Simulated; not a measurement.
# How the atoms sit in TlBr

TlBr (space group Fm3̄m, No. 225), a = 6.422 Å. Cell and atoms were relaxed with LDA.

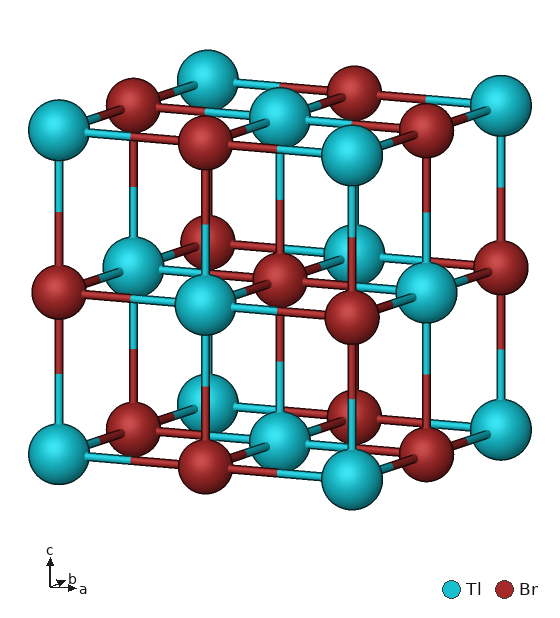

An atom on a face belongs half to this cell, one on an edge a quarter and one at a corner an eighth, since the neighbouring cells share it. That gives:

```
element        place  drawn  share of each  atoms
     Tl  at a corner      8            1/8      1
     Tl    on a face      6            1/2      3
     Br   on an edge     12            1/4      3
     Br       inside      1              1      1
```

So the cell holds 4 Tl and 4 Br, which is four formula units of TlBr.

Its volume is 264.81 Å³ and the atoms in it weigh 1137.14 u, so the density is 1137.14 × 1.6605 / 264.81 = 7.13 g/cm³.

TlBr normally takes another structure (Pm3̄m).

Measured cost: 1.8 s on 2 threads of Intel Xeon Platinum 8488C (Sapphire Rapids), shared host (cell relaxation, LDA, TlBr, 2 atoms, k-mesh 8×8×8, cutoff 420 eV).
